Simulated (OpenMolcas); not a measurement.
# Cr²⁺ among point charges: CASSCF and CASPT2 levels and susceptibility

Aim: the splitting of the states of Cr²⁺ in the field of 6 point charges, its lowest levels with spin-orbit coupling and its magnetic susceptibility.

Program: OpenMolcas 26.06. Level of theory: state-averaged CASSCF and CASPT2, spin-orbit coupling by RASSI with atomic mean-field integrals. These are calculated values, not measurements, unless marked.

## (1) Starting point

| Item | Value |
| --- | --- |
| Species | Cr²⁺ (chromium, Z = 24, 22 electrons) |
| Basis | ANO-RCC-VDZP [5s4p2d1f], 34 functions |
| Scalar Hamiltonian | DKH2, point nucleus |
| Inactive shells | 1s 2s 2p 3s 3p |
| Active space | 4 electrons in 5 orbitals (3d) |
| Some configurations of this space | 3d⁴ |
| Orbitals | optimised for each spin and parity, averaged over all roots |

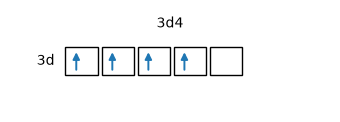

The shells outside the core, filled by Hund's rule for the drawing.

The ion sits among 6 point charges of -1.2 e arranged as an octahedron (Oh), 2.06 Å from the ion.

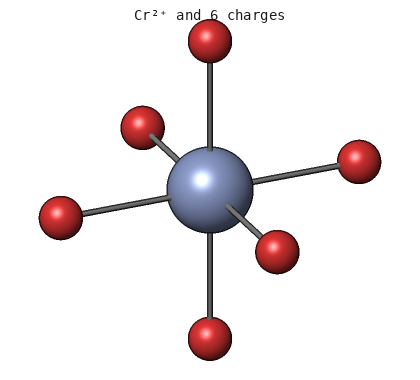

The ion and the point charges (red).

The work runs as a chain of OpenMolcas steps in one folder; each step below is one input file. Labels, J, g values, rates, χT and fits are worked out afterwards by a script from the matrices that RASSI stores. The input lists half of the charges; inversion (Group=XYZ) makes the rest.

## (2) GATEWAY and SEWARD: basis and integrals

File a.inp:

```
&GATEWAY
Coord
1

Cr 0.0 0.0 0.0
Basis=ANO-RCC-VDZP
Group=XYZ
NoMove
AngMom=0.0 0.0 0.0
AMFI
XField
3 Angstrom 0
2.060000 0.000000 0.000000 -1.200000
0.000000 2.060000 0.000000 -1.200000
0.000000 0.000000 2.060000 -1.200000
&SEWARD
```

Started as:

```sh
> OMP_NUM_THREADS=1 MOLCAS_MEM=1689 MOLCAS_PROJECT=a pymolcas a.inp > a.log
```

Log:

```text
Basis set label: CR.ANO-RCC...5S4P2D1F.

      Electronic valence basis set:
      ------------------
      Associated Effective Charge  24.000000 au
      Associated Actual Charge     24.000000 au
      Nuclear Model: Point charge

      Shell  nPrim  nBasis  Cartesian Spherical Contaminant
         s      21       5        X
         p      15       4        X
         d      10       2                 X
         f       6       1                 X
                  Relativistic Douglas-Kroll-Hess integrals:
                    - DKH order of Hamiltonian: 2
                    - DKH order of Properties : 0
                  Atomic mean-field integrals
```

## (3) CASSCF: quintets of even parity, 5 roots

File a.inp:

```
&RASSCF
FileOrb=start.orb
Symmetry=1
Spin=5
nActEl=4 0 0
Inactive=3 6
Ras2=5 0
CIRoot=5 5 1
SDav=5
CIMx=300
Iter=120 100
PrWF=0.3
OrbListing=Nothing
MaxOrb=0
>>> COPY $Project.JobIph JOB001
```

Started as:

```sh
> OMP_NUM_THREADS=1 MOLCAS_MEM=1689 MOLCAS_PROJECT=a pymolcas a.inp > a.log
```

start.orb holds the contracted functions of the basis, ordered by shell, or the orbitals of the step before.

Log, cut to the lines that bear on the results:

```text
[...]
      Number of active orbitals                  5
[...]
      Spin quantum number                      2.0
[...]
      Active orbitals                            5   0
[...]
      Number of CSFs                             5
      Number of root(s) required                 5
[...]
      Convergence after  9 iterations
[...]
      Natural orbitals and occupation numbers for root  1
      sym 1:   1.000000   1.000000   1.000000   1.000000   0.000000
      Natural orbitals and occupation numbers for root  2
      sym 1:   1.000000   1.000000  -0.000000   1.000000   1.000000
      Natural orbitals and occupation numbers for root  3
      sym 1:   0.000000   1.000000   1.000000   1.000000   1.000000
::    RASSCF root number  1 Total energy:  -1052.57282481
::    RASSCF root number  2 Total energy:  -1052.57282481
::    RASSCF root number  3 Total energy:  -1052.55476652
::    RASSCF root number  4 Total energy:  -1052.55476652
::    RASSCF root number  5 Total energy:  -1052.55476652
```

## (4) Reference wave functions, triplets of even parity, 45 roots

File a.inp:

```
&RASSCF
FileOrb=start.orb
Symmetry=1
Spin=3
nActEl=4 0 0
Inactive=3 6
Ras2=5 0
CIRoot=45 45 1
SDav=45
CIMx=300
Iter=120 100
PrWF=0.3
OrbListing=Nothing
MaxOrb=0
>>> COPY $Project.JobIph JOB002
```

Log, cut to the lines that bear on the results:

```text
[...]
      Number of active orbitals                  5
[...]
      Spin quantum number                      1.0
[...]
      Active orbitals                            5   0
[...]
      Number of CSFs                            45
      Number of root(s) required                45
[...]
      Convergence after  8 iterations
[...]
      Natural orbitals and occupation numbers for root  1
      sym 1:   0.988515   1.784087   0.132297   0.092625   1.002477
      Natural orbitals and occupation numbers for root  2
      sym 1:   0.070754   1.769711   0.165824   0.988602   1.005109
      Natural orbitals and occupation numbers for root  3
      sym 1:   1.776663   0.972129   0.159382   1.019383   0.072442
::    RASSCF root number  1 Total energy:  -1052.49501551
::    RASSCF root number  2 Total energy:  -1052.49501551
::    RASSCF root number  3 Total energy:  -1052.49501551
[...]
::    RASSCF root number 27 Total energy:  -1052.44047836
::    RASSCF root number 28 Total energy:  -1052.43726424
::    RASSCF root number 29 Total energy:  -1052.43726424
::    RASSCF root number 30 Total energy:  -1052.43726424
```

## (5) CASSCF: singlets of even parity, 50 roots

File a.inp:

```
&RASSCF
FileOrb=start.orb
Symmetry=1
Spin=1
nActEl=4 0 0
Inactive=3 6
Ras2=5 0
CIRoot=50 50 1
SDav=50
CIMx=300
Iter=120 100
PrWF=0.3
OrbListing=Nothing
MaxOrb=0
>>> COPY $Project.JobIph JOB003
```

Log, cut to the lines that bear on the results:

```text
[...]
      Number of active orbitals                  5
[...]
      Spin quantum number                      0.0
[...]
      Active orbitals                            5   0
[...]
      Number of CSFs                            50
      Number of root(s) required                50
[...]
      Convergence after  7 iterations
[...]
      Natural orbitals and occupation numbers for root  1
      sym 1:   0.902171   1.079142   0.086226   0.144154   1.788307
      Natural orbitals and occupation numbers for root  2
      sym 1:   0.704647   1.715722   0.106759   0.126928   1.345945
      Natural orbitals and occupation numbers for root  3
      sym 1:   1.738713   0.858314   0.125302   0.141147   1.136525
::    RASSCF root number  1 Total energy:  -1052.45155944
::    RASSCF root number  2 Total energy:  -1052.45155944
::    RASSCF root number  3 Total energy:  -1052.45155944
[...]
::    RASSCF root number 27 Total energy:  -1052.38103374
::    RASSCF root number 28 Total energy:  -1052.37951622
::    RASSCF root number 29 Total energy:  -1052.36343977
::    RASSCF root number 30 Total energy:  -1052.36343977
```

## (6) State interaction with spin-orbit coupling

File a.inp:

```
&RASSI
NrOfJobIphs=3 5 45 50
1 2 3 4 5
1 2 3 4 5 6 7 8 9 10 11 12 13 14 15 16 17 18 19 20 21 22 23 24 25 26 27
28 29 30 31 32 33 34 35 36 37 38 39 40 41 42 43 44 45
1 2 3 4 5 6 7 8 9 10 11 12 13 14 15 16 17 18 19 20 21 22 23 24 25 26 27
28 29 30 31 32 33 34 35 36 37 38 39 40 41 42 43 44 45 46 47 48 49 50
IphNames
JOB001
JOB002
JOB003
EJob
SpinOrbit
DIPRint=1.0
SOCoupling=1000.0
Subsets=2
Property=9
'ANGMOM' 1 'ANGMOM' 2 'ANGMOM' 3 'MLTPL  1' 1 'MLTPL  1' 2 'MLTPL  1' 3
'AMFI' 1 'AMFI' 2 'AMFI' 3
SOProperty=3
'ANGMOM' 1 'ANGMOM' 2 'ANGMOM' 3
```

Started as:

```sh
> OMP_NUM_THREADS=1 MOLCAS_MEM=1689 MOLCAS_PROJECT=a pymolcas a.inp > a.log
```

Log, cut to the lines that bear on the results:

```text
SPIN-FREE ENERGIES:
  (Shifted by EMIN (a.u.) =      -1052.5728248071)
 SF State       Relative EMIN(au)   Rel lowest level(eV)    D:o, cm**(-1)      L_eff
     1             0.0000000000        0.0000000000              0.0000         2.0
     2             0.0000000000        0.0000000000              0.0000         2.0
     3             0.0180582863        0.4913910046           3963.3357         2.0
     4             0.0180582863        0.4913910046           3963.3357         2.0
     5             0.0180582863        0.4913910046           3963.3357         2.0
     6             0.0778092995        2.1172989027          17077.1673         4.4
     7             0.0778092995        2.1172989027          17077.1673         4.4
     8             0.0778092995        2.1172989027          17077.1673         4.4
     9             0.0896817725        2.4403653519          19682.8740         5.0
    10             0.0896817725        2.4403653519          19682.8740         5.0
[...]
Eigenvalues of complex Hamiltonian:
   -----------------------------------
  (Shifted by EMIN (a.u.) =      -1052.5728248071)
 SO State       Relative EMIN(au)   Rel lowest level(eV)    D:o, cm**(-1)     J-value
     1            -0.0001815908        0.0000000000              0.0000         2.2
     2            -0.0001396877        0.0011402437              9.1967         2.5
     3            -0.0001396877        0.0011402437              9.1967         2.5
     4            -0.0001396877        0.0011402437              9.1967         1.5
     5            -0.0000977862        0.0022804416             18.3930         2.3
     6            -0.0000977862        0.0022804416             18.3930         2.2
     7            -0.0000612170        0.0032755392             26.4190         2.3
     8            -0.0000612170        0.0032755392             26.4190         2.3
     9            -0.0000612170        0.0032755392             26.4190         2.3
    10            -0.0000243998        0.0042773854             34.4994         2.4
    11             0.0174727052        0.4803978696           3874.6701         2.0
[...]
```

These steps took 21 s in all on 1 thread, shared host.

Spin-free states, with their symmetry labels:

```csv
state,degeneracy,E (cm-1),free-ion L (%)
5E,2,0,D (100)
5T2,3,3963,D (100)
3T1,3,17077,H (65)
3E,2,19683,H (97)
3T1,3,20537,H (45)
3T2,3,20898,H (60)
3A2,1,22504,F (100)
3A1,1,23951,G (100)
3T1,3,24063,H (65)
3T2,3,25037,F (50)
3E,2,26085,G (93)
1T2,3,26615,I (53)
3T1,3,26887,G (66)
1E,2,26953,I (86)
3T1,3,29047,F (44)
1A2,1,29262,I (99)
1A1,1,29594,I (44)
1T2,3,29640,I (57)
3T2,3,29752,G (84)
1T1,3,30483,I (56)
3E,2,32681,D (94)
1T2,3,33251,I (87)
1E,2,33739,G (88)
3T2,3,34561,D (96)
```

With spin-orbit coupling:

```tsv
E (cm-1)	Degeneracy	Label	2S+1
0.0	1	A1	5
9.2	3	T1	5
18.4	2	E	5
26.4	3	T2	5
34.5	1	A2	5
3875	3	T2	5
3882	3	T1	5
3892	1	A1	5
4062	3	T1	5
4066	2	E	5
4180	3	T2	5
17030	1	A1	3
17079	3	T1	3
17114	3	T2	3
17123	2	E	3
19704	3	T2	3
19706	3	T1	3
20157	1	A1	3
20364	3	T1	3
20776	2	E	3
20786	3	T2	3
20857	2	E	3
20878	3	T1	3
20981	3	T2	3
```

The table of states holds 24 of 43 computed; the rest, higher up, is left out.

Powder χT (cm³ K/mol): 0.79 at 2 K, 1.72 at 5 K, 2.32 at 10 K, 2.63 at 20 K, 2.78 at 50 K, 2.82 at 100 K, 2.84 at 150 K, 2.86 at 200 K, 2.87 at 250 K, 2.89 at 300 K.

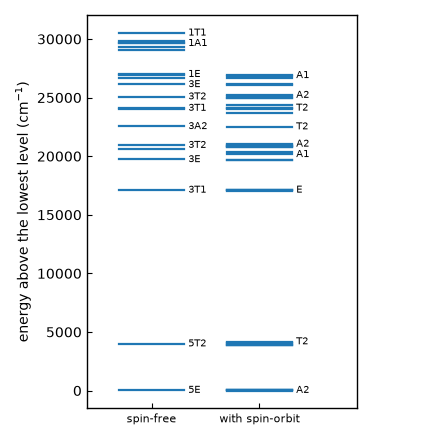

The states in the field without (left) and with (right) spin-orbit coupling.

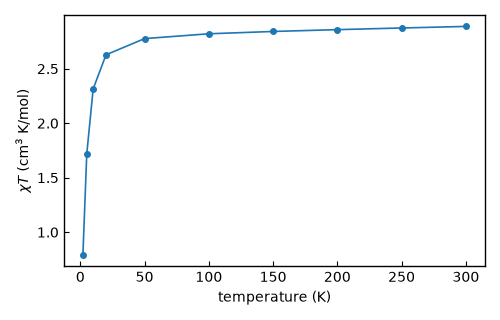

χT against temperature.

Orbitals of the lowest block (energies include the constant potential of the surroundings):

```csv
shell,space,energy (hartree),mean occupation,⟨r²⟩ (bohr²)
1s,inactive,-221.0106,2.000,0.00539
2s,inactive,-25.5638,2.000,0.100
2p,inactive,-21.2017,6.000,0.0824
3s,inactive,-2.3440,2.000,0.932
3p,inactive,-1.0555,6.000,1.09
3d,RAS2,,4.000,1.97
```

(Part 1 of 2 ends here.)
